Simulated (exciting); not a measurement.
# Core excitons at the K L₂,₃ edge of KCaF3, part 2 of 3

Aim: the K L₂,₃ absorption edge of KCaF3 with the electron–hole interaction treated explicitly, and what each term of the kernel does.

exciting sodium; X-ray absorption, core-level Bethe-Salpeter equation, exchange and statically screened direct term, Tamm-Dancoff, all-electron LAPW+lo LDA, spinor conduction states.

So far. Step 3 (A richer basis for the empty states): Against the first ground state the total energy moves by -11 meV an atom and the gap by -0.01 eV.

### 4. Screening, kernels and BSE for K atom 2

The absorber has 12 F at 3.17 Å (cuboctahedral, site symmetry m-3m).

The input, input.xml:

```
<input>
  <title>KCaF3</title>
  <structure speciespath="." autormt="false" epslat="1.0e-5">
    <crystal>
      <basevect>8.4692347041 0.0000000000 0.0000000000</basevect>
      <basevect>0.0000000000 8.4692347041 0.0000000000</basevect>
      <basevect>0.0000000000 0.0000000000 8.4692347041</basevect>
    </crystal>
    <species speciesfile="Ca.xml" rmt="2.464">
      <atom coord="0.0000000000 0.0000000000 0.0000000000"/>
    </species>
    <species speciesfile="K.xml" rmt="2.464">
      <atom coord="0.5000000000 0.5000000000 0.5000000000"/>
    </species>
    <species speciesfile="F.xml" rmt="1.644">
      <atom coord="0.5000000000 0.0000000000 0.0000000000"/>
      <atom coord="0.0000000000 0.0000000000 0.5000000000"/>
      <atom coord="0.0000000000 0.5000000000 0.0000000000"/>
    </species>
  </structure>
  <groundstate do="skip" xctype="LDA_PW" ngridk="2 2 2" rgkmax="7" gmaxvr="14" nempty="8" swidth="0.001" maxscl="100" epsengy="1e-5">
    <spin spinorb="true"/>
  </groundstate>
  <xs xstype="BSE" ngridk="2 2 2" ngridq="2 2 2" vkloff="0.097 0.273 0.493" rgkmax="7" nempty="19" gqmax="4.5" lmaxapwwf="5" lmaxemat="3" broad="0.00919" tevout="true">
    <energywindow intv="9.698 10.760" points="346"/>
    <screening screentype="full" nempty="70"/>
    <BSE xas="true" xasspecies="2" xasatom="1" xasedge="L23" bsetype="singlet" nstlxas="1 30"/>
    <qpointset>
      <qpoint>0 0 0</qpoint>
    </qpointset>
    <plan>
      <doonly task="xsgeneigvec"/>
      <doonly task="writepmatxs"/>
      <doonly task="scrgeneigvec"/>
      <doonly task="scrwritepmat"/>
      <doonly task="screen"/>
      <doonly task="scrcoulint"/>
    </plan>
  </xs>
</input>
```

The input, input.xml for the exchange start (cutoff and plan only):

```
  gqmax="3.6"
  <plan>
    <doonly task="exccoulint"/>
  </plan>
```

The input, input.xml for the last start (plan only):

```
  <plan>
    <doonly task="bse"/>
  </plan>
```

Command:

```bash
OMP_NUM_THREADS=1 mpirun -n 8 exciting
OMP_NUM_THREADS=1 mpirun -n 8 exciting
OMP_NUM_THREADS=8 exciting
```

Numbers of over 12 decimals in the logs are rounded to 6 here.

Log:

```text
| EXCITING SODIUM started for task xsgeneigvec ( 301)                          =
One-shot GS runs for BSE calculations
One-shot GS runs for k+qmt/2 grids
Info(xsgeneigvec): Generating eigenvectors for Q-point      1
Info(xsgeneigvec): Generation of eigenvectors finished
| EXCITING SODIUM started for task writepmatxs ( 320)                          =
Info(writepmatxs): Momentum matrix elements finished
| EXCITING SODIUM started for task scrgeneigvec ( 401)                         =
One-shot GS runs for BSE calculations
One-shot GS runs for k+qmt/2 grids
Info(xsgeneigvec): Generating eigenvectors for Q-point      1
Using screening GS parameters.
Info(xsgeneigvec): Generation of eigenvectors finished
| EXCITING SODIUM started for task scrwritepmat ( 420)                         =
Info(writepmatxs): Momentum matrix elements finished
Info(scrwritepmat): Momentum matrix elements for screening finished
| EXCITING SODIUM started for task screen ( 430)                               =
Info(screenlauncher): Calculating screening for unshifted q-grid.
Info(screenlauncher): Number of q points:       4
Info(screenlauncher): lowest (partially)  unoccupied state:     41
Info(screenlauncher): highest (partially) occupied state  :     40
Info(screenlauncher): number of occupied states considered:   40
Info(screenlauncher): number of unoccupied states considered:  142
Warning(genparidxran): number of processors exceeds size of set
  parallelization type : q
  size of set	       :      4
  number of processors :      8
Info(screenlauncher): Starting loop over q-points
Info(screenlauncher): Screening for unshifted q-grid finished
Info(screenlauncher): Screening finished
| EXCITING SODIUM started for task scrcoulint ( 440)                           =
Info(scrcoulintlauncher): Setting up screened Coulomb interaction matrix W.
Info(scrcoulintlauncher): Using momentum transfer vectors from list :   1 to  1
Info(scrcoulintlauncher): Calculating screened Coulomb interaction matrix W
Info(scrcoulintlauncher): Momentum transfer list index: iqmt=  1
Info(scrcoulintlauncher): Momentum transfer: vqmtl=   0.000   0.000   0.000
Info(scrcoulintlauncher): Calculating RR block of W
Info(scrcoulint): Inspecting occupations...
Info(setranges_modxs): Number of non-reduced k-points:        8
Info(setranges_modxs): Number of states considered:       80
Info(setranges_modxs): Number of (partially) occupied states:       10
Info(setranges_modxs): Highest (partially) occupied states:       40
Info(setranges_modxs): Number of (partially) unoccupied states:       40
Info(setranges_modxs): Lowest (partially) unoccupied states:       41
Info(scrcoulint): Selecting transitions...
Info(select_transitions): Inspecting transitions in the  band interval:
  lowest occupied state:   5
  highest occupied state:  10
  lowest unoccupied state:  41
  highest unoccupied state:  70
  Opening gap with a scissor of:      0.000/H      0.000/eV
Info(select_transitions): Number of participating transitions:    1440
Info(scrcoulint): Size of file SCCLI will be about     0.017381 GB
Info(scrcoulint): Using q-grid
Info(scrcoulint): Number of reduced q-points:      4
Info(scrcoulint): Number of non-reduced q-points:      8
Warning(genparidxran): number of processors exceeds size of set
  parallelization type : q
  size of set	       :      4
  number of processors :      8
Info(scrcoulint): Calculating W(G1,G2,qr) fourier coefficients
Info(scrcoulint): Calculating W matrix elements
Info(scrcoulintlauncher): Screened coulomb interaction finished for iqmt=   1
| EXCITING SODIUM started for task exccoulint ( 441)                           =
Info(exccoulintlauncher): Setting up exchange interaction matrix V.
Info(exccoulintlauncher): Using momentum transfer vectors from list :   1 to  1
Info(exccoulintlauncher):Calculating exchange interaction matrix V
Info(exccoulintlauncher): Momentum transfer list index: iqmt=  1
Info(exccoulintlauncher): Momentum transfer: vqmtl=   0.000   0.000   0.000
Info(exccoulintlauncher): Calculating RR block of V
Info(exccoulint): Inspecting occupations...
Info(setranges_modxs): Number of non-reduced k-points:        8
Info(setranges_modxs): Number of states considered:       80
Info(setranges_modxs): Number of (partially) occupied states:       10
Info(setranges_modxs): Highest (partially) occupied states:       40
Info(setranges_modxs): Number of (partially) unoccupied states:       40
Info(setranges_modxs): Lowest (partially) unoccupied states:       41
Info(exccoulint): Selecting transitions...
Info(select_transitions): Inspecting transitions in the  band interval:
  lowest occupied state:   5
  highest occupied state:  10
  lowest unoccupied state:  41
  highest unoccupied state:  70
  Opening gap with a scissor of:      0.000/H      0.000/eV
Info(select_transitions): Number of participating transitions:    1440
Info(exccoulint): Size of file EXCLI will be about     0.017381 GB
Info(exccoulint): Generating plane wave matrix elements for momentum transfer iqmt=   1
  Timing (in seconds)	   :    2907.876
Info(exccoulint): Generating V matrix elements
Info(exccoulint): Zeroing Coulomb potential at G+qmt index:  1
Info(exccoulintlauncher): Exchange interaction finished for iqmt=   1
| EXCITING SODIUM started for task bse ( 445)                                  =
Info(bselauncher): Init time:    0.668160
Info(bselauncher): Setting up and diagonalizing BSE Hamiltonian.
Info(bselauncher): Using momentum transfer vectors from list :   1 to  1
Info(bselauncher): Distributing qmt-points over   1 processes.
Info(bselauncher): BSE type: singlet
Info(bselauncher): Momentum transfer list index: iqmt=  1
Info(bselauncher): Momentum transfer: vqmtl=   0.000   0.000   0.000
Info(bse): Inspecting occupations...
Info(setranges_modxs): Number of non-reduced k-points:        8
Info(setranges_modxs): Number of states considered:       80
Info(setranges_modxs): Number of (partially) occupied states:       10
Info(setranges_modxs): Highest (partially) occupied states:       40
Info(setranges_modxs): Number of (partially) unoccupied states:       40
Info(setranges_modxs): Lowest (partially) unoccupied states:       41
Info(select_transitions): Inspecting transitions in the  band interval:
  lowest occupied state:   5
  highest occupied state:  10
  lowest unoccupied state:  41
  highest unoccupied state:  70
  Opening gap with a scissor of:      0.000/H      0.000/eV
Info(select_transitions): Number of participating transitions:    1440
Info(bse): Selecting transitions...
Info(bse):bsegap (eV):   276.870888
Info(bse): Assembling BSE matrix
  RR/RA blocks of global BSE-Hamiltonian:
  Size of the Hamiltonian:    1440
  Number of k-points:       8
  Distributing matrix to   1 processes
  Local matrix shape   1440 x  1440
Info(bse): max local RAM needed for BSE matrices ~     0.030899 GB
Info(setup_bse_block): Setting up RR part of hamiltonian
Info(setup_bse_block): Singlet spin state
Info(bse): Diagonalizing RR Hamiltonian (TDA)
Info(bse): Invoking Lapack routine ZHEEVR
      1440 eigen solutions found in the interval:
         i1=       1 i2=    1440
Info(bse): Writing excition energies and oscillator strengths to text file.
Info(makespectrum_dist): Making spectrum using formula for coupling with time reversed AR basis.
Info(makespectrum_dist): Using formalism for vanishing momentum transfer.
Info(writederived): Writing quantities derived from the macroscopic dielectric function.
Info(bselauncher): Spectrum finished for iqmt=  1
Info(bselauncher): All done for BSE type singlet
```

Run time: 52 min. Hardware: 8 MPI ranks of Arm Neoverse V1, shared host.

WARNINGS.OUT says: Warning(modbse): BSE calculation of spin-unpolarized systems is experimental.

Wall time by task: xsgeneigvec 7.8 s, writepmatxs 7.2 s, scrgeneigvec 7.6 s, scrwritepmat 3.7 s, screen 2.1 min, scrcoulint 39 s, exccoulint 49 min, bse 2 s.

The K L₂,₃ spectrum of K atom 2 (energy from the Kohn–Sham onset, core level to the lowest empty state found on the meshes used, 275.90 eV; the ground-state mesh sets it, and the shifted mesh has its lowest transition 0.97 eV above it; Im ε scaled to the maximum of the singlet run; cut below the end of the band set):

```tsv
E (eV)	Im ε
-4.75	0.01
-4.50	0.02
-4.25	0.02
-4.00	0.03
-3.75	0.03
-3.50	0.05
-3.25	0.08
-3.00	0.14
-2.75	0.28
-2.50	0.53
-2.25	0.98
-2.00	0.60
-1.75	0.24
-1.50	0.13
-1.25	0.08
-1.00	0.06
-0.75	0.06
-0.50	0.07
-0.25	0.09
0.00	0.16
0.25	0.33
0.50	0.57
0.75	0.40
1.00	0.17
1.25	0.09
1.50	0.06
1.75	0.06
2.00	0.07
2.25	0.07
2.50	0.07
2.75	0.05
3.00	0.04
3.25	0.04
3.50	0.03
3.75	0.03
4.00	0.02
4.25	0.03
4.50	0.03
4.75	0.04
5.00	0.04
5.25	0.04
5.50	0.04
5.75	0.03
6.00	0.03
6.25	0.02
6.50	0.02
6.75	0.02
7.00	0.02
7.25	0.02
7.50	0.02
7.75	0.02
8.00	0.02
8.25	0.01
```

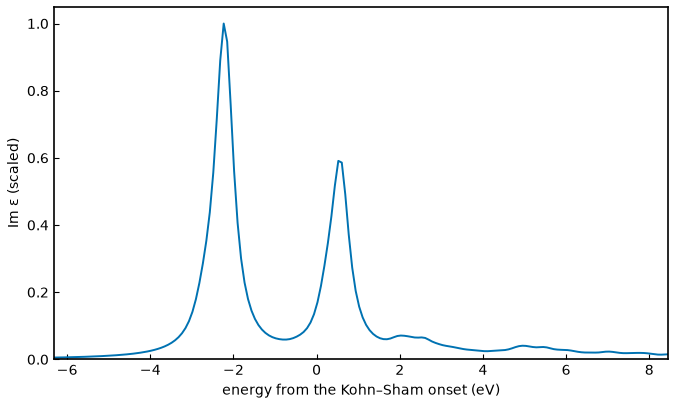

The K L₂,₃ edge of K atom 2.

Maxima (height): -2.2 eV (1.00) and 0.5 eV (0.59).

The Hamiltonian has 1440 rows. The lowest groups of eigenvalues and the brightest ones, on the scale above (the program counts from the shifted mesh's onset, 0.97 eV higher). Core spinors bring spin-forbidden partners, so dark means forbidden by spin or by symmetry, and the shifted mesh splits states that symmetry would keep together:

```tsv
energy (eV)	states within 10 meV	relative strength
-2.831	1	dark
-2.809	1	0.0077
-2.795	1	0.012
-2.761	1	0.020
-2.726	2	dark
-2.715	3	0.0052
-2.356	3	0.10
-2.229	1	0.49
-2.195	2	1.00
0.265	2	0.077
0.544	1	0.29
0.586	5	0.50
0.608	5	0.071
```

### 5. Independent particles

input.xml, as its differences from that of step 4:

```diff
@@ -26,3 +26,3 @@
     <screening screentype="full" nempty="70"/>
-    <BSE xas="true" xasspecies="2" xasatom="1" xasedge="L23" bsetype="singlet" nstlxas="1 30"/>
+    <BSE xas="true" xasspecies="2" xasatom="1" xasedge="L23" bsetype="IP" nstlxas="1 30"/>
     <qpointset>
@@ -31,8 +31,3 @@
     <plan>
-      <doonly task="xsgeneigvec"/>
-      <doonly task="writepmatxs"/>
-      <doonly task="scrgeneigvec"/>
-      <doonly task="scrwritepmat"/>
-      <doonly task="screen"/>
-      <doonly task="scrcoulint"/>
+      <doonly task="bse"/>
     </plan>
```

Command:

```bash
OMP_NUM_THREADS=8 exciting
```

Log:

```text
| EXCITING SODIUM started for task bse ( 445)                                  =
Info(bselauncher): Init time:    0.672808
Info(bselauncher): Setting up and diagonalizing BSE Hamiltonian.
Info(bselauncher): Using momentum transfer vectors from list :   1 to  1
Info(bselauncher): Distributing qmt-points over   1 processes.
Info(bselauncher): BSE type: IP
Info(bselauncher): Momentum transfer list index: iqmt=  1
Info(bselauncher): Momentum transfer: vqmtl=   0.000   0.000   0.000
Info(bse): Inspecting occupations...
Info(setranges_modxs): Number of non-reduced k-points:        8
[...]
highest unoccupied state:  70
  Opening gap with a scissor of:      0.000/H      0.000/eV
Info(select_transitions): Number of participating transitions:    1440
Info(bse): Selecting transitions...
Info(bse):bsegap (eV):   276.870888
Info(bse): IP requested, nothing much to do
Info(bse): Writing excition energies and oscillator strengths to text file.
Info(makespectrum_dist): Making spectrum using formula for coupling with time reversed AR basis.
Info(makespectrum_dist): Using formalism for vanishing momentum transfer.
Info(writederived): Writing quantities derived from the macroscopic dielectric function.
Info(bselauncher): Spectrum finished for iqmt=  1
Info(bselauncher): All done for BSE type IP
```

Elapsed: 1.5 s, on 8 threads.

Maxima (height): 3.5 eV (0.15) and 6.0 eV (0.42). The spectrum differs from the singlet run by 115 % r.m.s. Moving the earlier curve by +8.0 eV leaves 59 %. The highest maximum lies at 6.0 eV (0.42), against -2.2 eV (1.00).

### 6. Exchange alone

input.xml, as its differences from that of step 5:

```diff
@@ -26,3 +26,3 @@
     <screening screentype="full" nempty="70"/>
-    <BSE xas="true" xasspecies="2" xasatom="1" xasedge="L23" bsetype="IP" nstlxas="1 30"/>
+    <BSE xas="true" xasspecies="2" xasatom="1" xasedge="L23" bsetype="RPA" nstlxas="1 30"/>
     <qpointset>
```

Command:

```bash
OMP_NUM_THREADS=8 exciting
```

Log:

```text
| EXCITING SODIUM started for task bse ( 445)                                  =
Info(bselauncher): Init time:    0.673032
Info(bselauncher): Setting up and diagonalizing BSE Hamiltonian.
Info(bselauncher): Using momentum transfer vectors from list :   1 to  1
Info(bselauncher): Distributing qmt-points over   1 processes.
Info(bselauncher): BSE type: RPA
Info(bselauncher): Momentum transfer list index: iqmt=  1
Info(bselauncher): Momentum transfer: vqmtl=   0.000   0.000   0.000
Info(bse): Inspecting occupations...
Info(setranges_modxs): Number of non-reduced k-points:        8
[...]
Info(setup_bse_block): Setting up RR part of hamiltonian
Info(setup_bse_block): Using RPA approximation
Info(bse): Diagonalizing RR Hamiltonian (TDA)
Info(bse): Invoking Lapack routine ZHEEVR
      1440 eigen solutions found in the interval:
         i1=       1 i2=    1440
Info(bse): Writing excition energies and oscillator strengths to text file.
Info(makespectrum_dist): Making spectrum using formula for coupling with time reversed AR basis.
Info(makespectrum_dist): Using formalism for vanishing momentum transfer.
Info(writederived): Writing quantities derived from the macroscopic dielectric function.
Info(bselauncher): Spectrum finished for iqmt=  1
Info(bselauncher): All done for BSE type RPA
```

Run time: 3 s. Hardware: 8 threads.

Maxima (height): 3.6 eV (0.10) and 6.2 eV (0.35). The spectrum differs from the independent-particle run by 29 % r.m.s. The highest maximum lies at 6.2 eV (0.35), against 6.0 eV (0.42).

### 7. Direct term alone

input.xml, as its differences from that of step 6:

```diff
@@ -26,3 +26,3 @@
     <screening screentype="full" nempty="70"/>
-    <BSE xas="true" xasspecies="2" xasatom="1" xasedge="L23" bsetype="RPA" nstlxas="1 30"/>
+    <BSE xas="true" xasspecies="2" xasatom="1" xasedge="L23" bsetype="triplet" nstlxas="1 30"/>
     <qpointset>
```

Command:

```bash
OMP_NUM_THREADS=8 exciting
```

Log:

```text
| EXCITING SODIUM started for task bse ( 445)                                  =
Info(bselauncher): Init time:    0.671780
Info(bselauncher): Setting up and diagonalizing BSE Hamiltonian.
Info(bselauncher): Using momentum transfer vectors from list :   1 to  1
Info(bselauncher): Distributing qmt-points over   1 processes.
Info(bselauncher): BSE type: triplet
Info(bselauncher): Momentum transfer list index: iqmt=  1
Info(bselauncher): Momentum transfer: vqmtl=   0.000   0.000   0.000
Info(bse): Inspecting occupations...
[...]
Info(setup_bse_block): Setting up RR part of hamiltonian
Info(setup_bse_block): Triplet spin state
Info(bse): Diagonalizing RR Hamiltonian (TDA)
Info(bse): Invoking Lapack routine ZHEEVR
      1440 eigen solutions found in the interval:
         i1=       1 i2=    1440
Info(bse): Writing excition energies and oscillator strengths to text file.
Info(makespectrum_dist): Making spectrum using formula for coupling with time reversed AR basis.
Info(makespectrum_dist): Using formalism for vanishing momentum transfer.
Info(writederived): Writing quantities derived from the macroscopic dielectric function.
Info(bselauncher): Spectrum finished for iqmt=  1
Info(bselauncher): All done for BSE type triplet
```

The job ended after 3 s (8 threads).

Maxima (height): -2.7 eV (1.04) and 0.4 eV (0.45). Against the singlet run the r.m.s. difference is 76 %. Moving the earlier curve by -0.4 eV leaves 27 %. The highest maximum lies at -2.7 eV (1.04), against -2.2 eV (1.00).

(Continued in part 3 of 3.)

[Banner, clock and machine lines of the logs are left out without a mark of their own.]

[Logs are printed without paths, hosts, clocks, repeated set-up lines and the standing remarks that a program may print on its own settings, such as how far it seeks lower states.]

[Hosts, paths, dates, database ids (printed as entryN), source tags and the programs' standing remarks are cut or masked in the printed files.]
